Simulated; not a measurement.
## Monolayer T-TaS2: surface electronic structure

Wanted: the bands by layer, the work function or ionisation potential, and valence spectra of monolayer T-TaS2. The plain 1×1 cell leaves out the charge-density wave that the real sheet forms.

Calculated with an electronic-structure code; DFT, PBEsol, plane-wave PAW, default files, scalar-relativistic, in the first sound run; inputs show where later runs differ.

## 1. Set-up

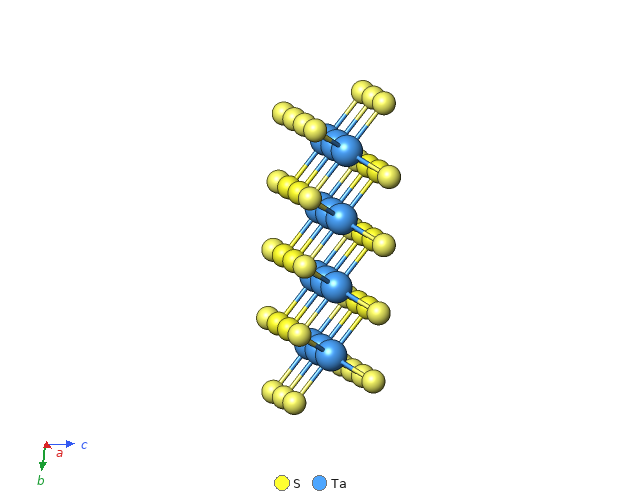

Start, viewed from the side, with the c axis across the page; sulfur yellow, tantalum blue. 2×3×1 cells are drawn. Some periodic images of atoms are drawn too.

The cell holds 3 atoms: 2 S and 1 Ta. Cell: a = 3.360 Å, b = 3.360 Å, c = 18.047 Å, α = 90.0°, β = 90.0°, γ = 120.0°. It derives from TaS2. How the cell was made: sheets cut from a layered crystal; 1 sheet. Regions: L1, 1 atom (1 S); L2, 1 atom (1 Ta); L3, 1 atom (1 S). Vacuum lies along c.

As a file:

```cif
data_structure
_symmetry_space_group_name_H-M 'P 1'
_symmetry_Int_Tables_number 1
_cell_length_a 3.3598
_cell_length_b 3.3598
_cell_length_c 18.0472
_cell_angle_alpha 90.000
_cell_angle_beta 90.000
_cell_angle_gamma 120.000
_cell_volume 176.43
loop_
_atom_site_label
_atom_site_type_symbol
_atom_site_fract_x
_atom_site_fract_y
_atom_site_fract_z
_atom_site_occupancy
S1 S 0.66667 0.33333 0.58442 1
Ta2 Ta 0.00000 0.00000 0.49996 1
S3 S 0.33333 0.66667 0.41558 1
```

## 2. Relaxation

The cut or typed positions aren't at rest, and spectra shift with geometry, so the relaxation comes first. A dispersion term is on.

Input file input.yaml:

```yaml
crystal:
  lattice:
    - [3.35982454, 0.0, 0.0]
    - [-1.67991227, 2.909693404, 0.0]
    - [0.0, 0.0, 18.0472455731]
  atoms:
    - { symbol: S, position: [0.666666667, 0.333333333, 0.584424118] }
    - { symbol: Ta, position: [0.0, 0.0, 0.499955122], spin: -0.6 }
    - { symbol: S, position: [0.333333333, 0.666666667, 0.415575882] }
magnetization:
  spin_polarized: true
kpoints:
  mp_grid: { grid: [12, 12, 1] }
scf:
  occupations: { method: fermi_dirac, width: 0.05 }
  n_extra_bands: 8
hamiltonian:
  xc: pbesol
  pseudopotentials: { kind: paw }
  dispersion: d3bj
output:
  forces: true
  write_potential: true
  volumetric_format: []
relax:
  f_tol: 0.03
  max_steps: 45
```

The run is started by

```sh
$ dft run input.yaml --threads 2 --pin off --max-ram 4096MiB --backend cpu --events-out ev --progress --plain --runs-dir out
```

Numbers of over 12 decimals in the logs are rounded to 6 here.

What it wrote:

```text
scf.n_extra_bands = 8 over 13 filled bands (N_el = 25.0): the run solves 21 bands
Engine: dft, x86_64-unknown-linux-gnu
Pseudopotentials: kind: paw
Pseudopotential: S, paw, valence charge 6, recommended cutoff 420 eV (normal), S.paw
Pseudopotential: Ta, paw, valence charge 13, recommended cutoff 420 eV (normal), Ta.paw
Functional definition: PBEsol
  exchange = pbesol_x
  correlation = pbesol_c
Crystal: 3 atoms, lattice volume = 176.431 Å³
Basis set: ecut = 420 eV, 3517 PW (Γ), exchange–correlation on 48×48×250 points (8 copies of the dense FFT grid, shifted against one another)
Bands: 21, of which v1, the nominal top of the filled ones, is band 13 counted from 1 (12 counted from 0)
Symmetry: 6 space group operations
Space group: P3m1 (ITA 156), of the structure as read, at distance tolerance 5.6e-5 Å
Magnetic group: BNS 156.49 (UNI 1279), of the structure as read, at distance tolerance 5.6e-5 Å
k-points: 19 of 144 (time reversal used)
Non-local potential: S, projectors of the file, l = 0: 2, l = 1: 2, l = 2: 2
Non-local potential: Ta, projectors of the file, l = 0: 3, l = 1: 2, l = 2: 2, l = 3: 1
PAW form: soft (Blöchl's): semilocal exchange-correlation on the pseudo side does not see the compensation charge
PAW frozen core: S, regenerated for the run's functional, and the local potential with it (the file was generated under x = pbe(κ = 0.804, μ = 0.219515), c = pbe(β = 0.066725))
PAW frozen core: Ta, regenerated for the run's functional, and the local potential with it (the file was generated under x = pbe(κ = 0.804, μ = 0.219515), c = pbe(β = 0.066725))
PAW one-centre angular grid: S, 110 points (default); XC on 64 Gauss nodes
PAW one-centre angular grid: Ta, 590 points (default); XC on 64 Gauss nodes
Initial density: superposition of atomic densities (neutral atoms: chi_scale 0, normalization atom)
Starting moments: Σ|m| = 0.6 μB on 1 of 3 sites
Initial wavefunctions: pseudopotential atomic-orbital guess
Functional: x = pbesol(κ = 0.804, μ = 0.123457), c = pbesol(β = 0.046)
SCF iter   1: F=—  HF=-11580.791763 eV  |F-HF|=—  |Δ(HF+E_count)|=         —  Δρ=1.48e-2 (↑1.29e-2 ↓1.48e-2)  dr2=1.64e0  dr2_m=1.74e-2  M=-0.242 μB ∫|m|=0.314 μB  β_m=0.30  ethr=3.10e-3  ⟨swp⟩=8.9  Hψ=5462  notcnv=0  defer=5
Mixer restart at iter 1: flushing history
preconditioner: auto → LDOS  [metal: Δε(μ)=0.029 eV  Ē_g=11.092 eV  σ=0.050 eV  W_gap=0.14  n_scr=10 (ndim 8)  ℏωp=11.5 eV  f_vac=0.624  D(μ)=1.42/eV (n_scr^D=6)]
spin=Collinear: LDOS preconditioning applied to the charge; magnetization (m = ρ↑ − ρ↓) channel mixes plain (no charge-response kernel on spin).
SCF iter   2: F=—  HF=-11580.368067 eV  |F-HF|=—  |Δ(HF+E_count)|=   4.24e-1  Δρ=9.91e-3 (↑8.18e-3 ↓9.91e-3)  dr2=6.09e-1  dr2_m=1.02e-2  M=-0.214 μB ∫|m|=0.285 μB  β_m=0.49  ethr=3.10e-3  ⟨swp⟩=2.5  Hψ=1525  notcnv=0  defer=91
SCF iter   3: F=—  HF=-11580.186197 eV  |F-HF|=—  |Δ(HF+E_count)|=   1.82e-1  Δρ=3.20e-3 (↑2.51e-3 ↓3.20e-3)  dr2=3.44e-2  dr2_m=2.28e-3  M=-0.150 μB ∫|m|=0.208 μB  β_m=0.65  ethr=2.44e-3  ⟨swp⟩=2.2  Hψ=1282  notcnv=0  defer=91
SCF iter   4: F=—  HF=-11580.197249 eV  |F-HF|=—  |Δ(HF+E_count)|=         —  Δρ=1.35e-3 (↑1.15e-3 ↓1.35e-3)  dr2=4.40e-4  dr2_m=2.39e-3  M=-0.047 μB ∫|m|=0.074 μB  β_m=0.65  ethr=1.38e-4  ⟨swp⟩=2.8  Hψ=1521  notcnv=0  defer=90
SCF iter   5: F=—  HF=-11580.197899 eV  |F-HF|=—  |Δ(HF+E_count)|=   6.50e-4  Δρ=6.57e-4 (↑6.57e-4 ↓6.48e-4)  dr2=2.97e-5  dr2_m=6.75e-4  M=-0.028 μB ∫|m|=0.044 μB  β_m=0.82  ethr=1.76e-6  ⟨swp⟩=2.4  Hψ=1495  notcnv=0  defer=90
SCF iter   6: F=—  HF=-11580.198224 eV  |F-HF|=—  |Δ(HF+E_count)|=   3.26e-4  Δρ=1.14e-4 (↑1.14e-4 ↓9.97e-5)  dr2=5.36e-6  dr2_m=1.79e-5  M=-0.006 μB ∫|m|=0.009 μB  β_m=0.91  ethr=1.19e-7  ⟨swp⟩=3.1  Hψ=1701  notcnv=0  defer=90
SCF iter   7: F=—  HF=-11580.198245 eV  |F-HF|=—  |Δ(HF+E_count)|=   2.06e-5  Δρ=1.92e-5 (↑1.33e-5 ↓1.92e-5)  dr2=1.83e-6  dr2_m=3.13e-7  M=-0.001 μB ∫|m|=0.001 μB  β_m=0.85  ethr=2.14e-8  ⟨swp⟩=3.1  Hψ=1610  notcnv=0  defer=90
SCF iter   8: F=—  HF=-11580.198245 eV  |F-HF|=—  |Δ(HF+E_count)|=   1.60e-7  Δρ=2.56e-6 (↑2.47e-6 ↓2.56e-6)  dr2=9.14e-9  dr2_m=8.04e-9  M=-0.000 μB ∫|m|=0.000 μB  β_m=0.92  ethr=7.33e-9  ⟨swp⟩=2.4  Hψ=1133  notcnv=0  defer=90
SCF iter   9: F=-11580.198245 eV  HF=-11580.198245 eV  |F-HF|=8.20e-10  |Δ(HF+E_count)|=   6.10e-8  Δρ=7.13e-7 (↑6.79e-7 ↓7.13e-7)  dr2=3.45e-9  dr2_m=4.13e-10  M=-0.000 μB ∫|m|=0.000 μB  ethr=3.66e-11  ⟨swp⟩=6.8  Hψ=4928  notcnv=0
WARN: the starting moments were not kept: the SCF closed with an absolute magnetisation of 3.2e-5 μB, where they sum to 0.6 μB in size (1 site). That is at most 0.1 of that sum. Measured as dr2_m measures the in/out step, that magnetisation stands 1.3e-10 eV from none, at or under the dr2_threshold of 2.3e-5 eV: it is no larger than a step whose dr2_m would equal this threshold. The system may hold no moment; this SC [...]
SCF 1 converged in 9 iterations: F = -11580.198245 eV  dr2 = 3.45e-9
  greatest PAW one-centre occupation: 1.000 electrons in one spin orbital (limit 2), on the Ta atom at site 1 (counted from 0), in its partial waves of l = 0
relax step   1: F+E_penalty+E_count = -11580.19824520 eV  Δ(F+E_penalty+E_count) = +0.000e0 eV  max|allowed force component| = 1.419e-1 eV/Å  Δτ_max = 0.0000 Å  (9 SCF iters, dr2 threshold 2.25e-5 eV, accepted)
Initial density: handed on by an earlier stage of this run
Starting moments: Σ|m| = 0.6 μB on 1 of 3 sites; this step starts from the density that it was given
Initial wavefunctions: those handed on with the density
iter 1 solved again at ethr=1.10e-6 eV; its pass at ethr=3.10e-3 eV (dr2=2.76e-4 eV) is discarded
SCF iter   1: F=—  HF=-11580.198462 eV  |F-HF|=—  |Δ(HF+E_count)|=         —  Δρ=2.00e-4 (↑1.99e-4 ↓2.00e-4)  dr2=3.37e-4  dr2_m=1.36e-7  M=-0.000 μB ∫|m|=0.000 μB  β_m=0.65  ethr=1.10e-6  ⟨swp⟩=3.1  Hψ=3277  notcnv=0  defer=86
preconditioner: auto → LDOS  [metal: Δε(μ)=0.045 eV  Ē_g=10.611 eV  σ=0.050 eV  W_gap=0.21  n_scr=10 (ndim 8)  ℏωp=11.5 eV  f_vac=0.638  D(μ)=1.64/eV (n_scr^D=6)]
spin=Collinear: LDOS preconditioning applied to the charge; magnetization (m = ρ↑ − ρ↓) channel mixes plain (no charge-response kernel on spin).
SCF iter   2: F=—  HF=-11580.198773 eV  |F-HF|=—  |Δ(HF+E_count)|=   3.11e-4  Δρ=8.84e-5 (↑8.84e-5 ↓8.84e-5)  dr2=6.26e-5  dr2_m=2.30e-8  M=-0.000 μB ∫|m|=0.000 μB  β_m=0.43  ethr=1.10e-6  ⟨swp⟩=2.9  Hψ=1558  notcnv=0  defer=86
SCF iter   3: F=—  HF=-11580.198790 eV  |F-HF|=—  |Δ(HF+E_count)|=   1.69e-5  Δρ=6.02e-5 (↑6.01e-5 ↓6.02e-5)  dr2=2.00e-5  dr2_m=1.28e-8  M=-0.000 μB ∫|m|=0.000 μB  β_m=0.60  ethr=2.51e-7  ⟨swp⟩=1.1  Hψ=822  notcnv=0  defer=86
SCF iter   4: F=—  HF=-11580.198809 eV  |F-HF|=—  |Δ(HF+E_count)|=   1.87e-5  Δρ=1.63e-5 (↑1.63e-5 ↓1.63e-5)  dr2=9.45e-7  dr2_m=4.47e-10  M=-0.000 μB ∫|m|=0.000 μB  β_m=0.72  ethr=8.00e-8  ⟨swp⟩=2.1  Hψ=1128  notcnv=0  defer=86
SCF iter   5: F=-11580.198811 eV  HF=-11580.198811 eV  |F-HF|=5.17e-8  |Δ(HF+E_count)|=   2.32e-6  Δρ=4.86e-6 (↑4.84e-6 ↓4.86e-6)  dr2=2.79e-7  dr2_m=4.04e-12  M=-0.000 μB ∫|m|=0.000 μB  ethr=3.78e-9  ⟨swp⟩=9.1  Hψ=5399  notcnv=0
the starting moments were not kept: the SCF closed with an absolute magnetisation of 3.3e-6 μB, where they sum to 0.6 μB in size (1 site). That is at most 0.1 of that sum. Measured as dr2_m measures the in/out step, that magnetisation stands 1.4e-12 eV from none, at or under the dr2_threshold of 1.3e-6 eV: it is no larger than a step whose dr2_m would equal this threshold.
SCF 2 converged in 5 iterations: F = -11580.198811 eV  dr2 = 2.79e-7
relax step   2: F+E_penalty+E_count = -11580.19881119 eV  Δ(F+E_penalty+E_count) = -5.660e-4 eV  max|allowed force component| = 9.782e-2 eV/Å  Δτ_max = 0.0148 Å  (5 SCF iters, dr2 threshold 1.26e-6 eV, accepted)
SCF iter   1: F=—  HF=-11580.199411 eV  |F-HF|=—  |Δ(HF+E_count)|=         —  Δρ=8.19e-5 (↑8.19e-5 ↓8.19e-5)  dr2=5.65e-5  dr2_m=1.07e-8  M=-0.000 μB ∫|m|=0.000 μB  β_m=0.65  ethr=2.27e-6  ⟨swp⟩=3.8  Hψ=2427  notcnv=0  defer=86
preconditioner: auto → LDOS  [metal: Δε(μ)=0.054 eV  Ē_g=10.580 eV  σ=0.050 eV  W_gap=0.25  n_scr=10 (ndim 8)  ℏωp=11.5 eV  f_vac=0.637  D(μ)=1.63/eV (n_scr^D=6)]
spin=Collinear: LDOS preconditioning applied to the charge; magnetization (m = ρ↑ − ρ↓) channel mixes plain (no charge-response kernel on spin).
SCF iter   2: F=—  HF=-11580.199365 eV  |F-HF|=—  |Δ(HF+E_count)|=   4.63e-5  Δρ=3.60e-5 (↑3.59e-5 ↓3.60e-5)  dr2=1.06e-5  dr2_m=1.80e-9  M=-0.000 μB ∫|m|=0.000 μB  β_m=0.43  ethr=2.26e-7  ⟨swp⟩=2.3  Hψ=1534  notcnv=0  defer=82
SCF iter   3: F=—  HF=-11580.199369 eV  |F-HF|=—  |Δ(HF+E_count)|=   3.87e-6  Δρ=2.45e-5 (↑2.45e-5 ↓2.45e-5)  dr2=3.22e-6  dr2_m=1.01e-9  M=-0.000 μB ∫|m|=0.000 μB  β_m=0.60  ethr=4.22e-8  ⟨swp⟩=1.7  Hψ=981  notcnv=0  defer=82
SCF iter   4: F=—  HF=-11580.199373 eV  |F-HF|=—  |Δ(HF+E_count)|=   3.90e-6  Δρ=6.99e-6 (↑6.98e-6 ↓6.99e-6)  dr2=1.94e-7  dr2_m=3.44e-11  M=-0.000 μB ∫|m|=0.000 μB  β_m=0.73  ethr=1.29e-8  ⟨swp⟩=2.8  Hψ=1138  notcnv=0  defer=82
SCF iter   5: F=-11580.199373 eV  HF=-11580.199373 eV  |F-HF|=3.04e-8  |Δ(HF+E_count)|=   6.92e-7  Δρ=1.28e-6 (↑1.28e-6 ↓1.27e-6)  dr2=1.07e-8  dr2_m=3.65e-13  M=-0.000 μB ∫|m|=0.000 μB  ethr=4.00e-10  ⟨swp⟩=7.9  Hψ=5033  notcnv=0
the starting moments were not kept: the SCF closed with an absolute magnetisation of 6.5e-7 μB, where they sum to 0.6 μB in size (1 site). That is at most 0.1 of that sum. Measured as dr2_m measures the in/out step, that magnetisation stands 5.1e-14 eV from none, at or under the dr2_threshold of 1.0e-7 eV: it is no larger than a step whose dr2_m would equal this threshold.
SCF 3 converged in 5 iterations: F = -11580.199373 eV  dr2 = 1.07e-8
relax step   3: F+E_penalty+E_count = -11580.19937327 eV  Δ(F+E_penalty+E_count) = -5.621e-4 eV  max|allowed force component| = 9.975e-4 eV/Å  Δτ_max = 0.0060 Å  (5 SCF iters, accepted)
NSCF: frozen V_eff on 19 k-points
the band table was solved once a step of the walk had ended and its energy, with any forces and stress, was formed, with the checks that follow a solve (7178 applications of the Hamiltonian). They found nothing against the state; the energy, forces and stress were not computed again (output.eigenvalues in the input reference)
WARN: The input density's exchange-correlation potential varies sharply where the density is thin. Do not read a vacuum level from v_tot or v_xc, or from such a field of the output density. On a cell that repeats whose density bears no net charge and no dipole along the vacuum's axis use v_es (v_loc + v_h of the components); under efield.dipole_correction with no amplitude use v_es + v_field, which holds any external [...]
SCF converged after 5 iterations
Magnetization: -0.0000 μB (12.5000 up, 12.5000 down)
Absolute magnetization: 0.0000 μB (∫|ρ↑−ρ↓|, with the PAW one-centre terms)
Spin contamination: 0.0000 ħ² per cell (⟨S²⟩ above its minimum at these occupations)
Per-site moments (μB) at R_I (Å): [(-1.7790731084978022e-8, 1.015329), (-2.4041161107460496e-7, 1.015313), (6.947534080942328e-8, 1.015313)]
Free energy (F): -11580.199373 eV
Harris-Foulkes:  -11580.199373 eV  (|F-HF|=3.04e-8)
Internal energy: -11580.186207 eV  (E = F + TS)
E sigma→0 (E₀):  -11580.192790 eV
Entropy (-TS):   -0.013166 eV (-4.389 meV/atom)
Fermi energy:    0.001910 eV
--- Per-component energies (eV) ---
  E_band       = -451.111809
  E_kinetic    = 579.606878
  E_local      = -11383.552880  (includes V_loc(G=0)·N_el)
  E_nonlocal   = 74.166829
  E_hartree    = 5391.264961
  E_xc         = -409.373794
  E_vxc        = -378.662726  (∫ρ·V_xc dr)
  E_paw        = -9440.846991  (= ΣΔE_a)
  E_vpaw       = -125.195540  (= ΣTr[D̂ρ^β])
  E_aug_tail   = 0.000136  (compensation charges beyond the density's cutoff)
  E_ewald      = 3608.895558
  E_disp       = -0.684450  (pairwise vdW)
  E_core_change = 0.337545  (= ΣΔE_core)
  E_smearing   = -0.013166  (= −TS)
  E_closure    = -0.000000  (closes the sum)
  Σ components = -11580.199373   (vs F -11580.199373, Δ=0.00e0)
--- Forces (eV/Å), atoms counted from 1 ---
  atom   1  S     -0.00000000     0.00000000     0.00025267
  atom   2  Ta     0.00000000    -0.00000000     0.00074485
  atom   3  S      0.00000000     0.00000000    -0.00099745
  max |Σ_I F_I| component: 7.33e-8 eV/Å
--- Band table (eV; the first three rows and the last of 38) ---
  k-point 0 ↑: bands = [... 9 lower, -2.6278, -0.7620, -0.7620, 0.0514, 0.0514, 0.4218, 4.0635, 4.0635, ... 4 higher]
  k-point 1 ↑: bands = [... 9 lower, -2.3551, -1.5864, -1.1900, 0.1177, 0.5095, 0.7237, 3.6914, 4.0237, ... 4 higher]
  k-point 2 ↑: bands = [... 9 lower, -2.9184, -2.0379, -1.7297, -0.1399, 1.1310, 1.2129, 3.3111, 4.0068, ... 4 higher]
  k-point 18 ↓: bands = [... 9 lower, -3.6237, -3.6237, -3.4686, 1.2988, 1.6488, 1.6488, 4.3836, 4.3837, ... 4 higher]
--- Relaxed structure (3 steps of the walk, 3 accepted, 0 SCFs on fresh bases) ---
  F+E_penalty+E_count = -11580.19937327 eV   max|allowed force component| = 9.975e-4 eV/Å
  atoms:
    - { symbol: S, position: [0.666667, 0.333333, 0.583939] }
    - { symbol: Ta, position: [0, 0, 0.499984] }
    - { symbol: S, position: [0.333333, 0.666667, 0.416032] }
```

Run time: 7.5 s. Hardware: 2 threads of AMD EPYC 9R45, shared host; peak memory 0.55 GiB; 14 s of CPU time.

Relaxation path:

| step | energy less that of the first step (eV) | largest force component (eV/Å) |
| --- | --- | --- |
| 1 | 0.0000 | 0.1419 |
| 2 | -0.0006 | 0.0978 |
| 3 | -0.0011 | 0.0010 |

The run keeps the 6 symmetry operations that it works with, so distortions that break them were not tested.

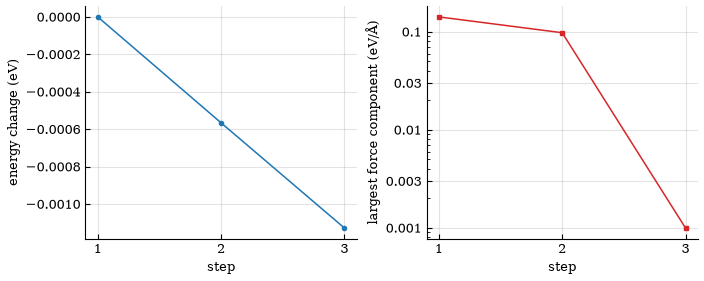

Energy and largest force along the relaxation.

The relaxed structure:

```xyz
3
Lattice="3.3598 0.0000 0.0000 -1.6799 2.9097 0.0000 0.0000 0.0000 18.0472" Properties=species:S:1:pos:R:3
S     1.6799    0.9699   10.5385
Ta    0.0000    0.0000    9.0233
S     0.0000    1.9398    7.5082
```

This step gave:

```yaml
free_energy: -11580.1994 eV
energy_at_zero_smearing: -11580.1928 eV
smearing_term_ts: 0.01317 eV
fermi_energy: 0.001910 eV
symmetry_operations: 6
work_function_upper_face: 5.070 eV
work_function_lower_face: 5.070 eV
```

The relaxation ends 0.4 meV an atom lower, with a largest force component of 1.0e-3 eV/Å. The starting moments have collapsed: the run ends non-magnetic.

[end of part 1 of 3]

[Logs are printed without paths, hosts, clocks, repeated set-up lines and the standing remarks that a program may print on its own settings, such as how far it seeks lower states.]

[Hosts, paths, dates, database ids (printed as entryN), source tags and the programs' standing remarks are cut or masked in the printed files.]

[Maps of the electrostatic potential energy from the program leave out the sawtooth potential of an applied field or a dipole correction, so their vacuum need not be flat; work functions include it.]
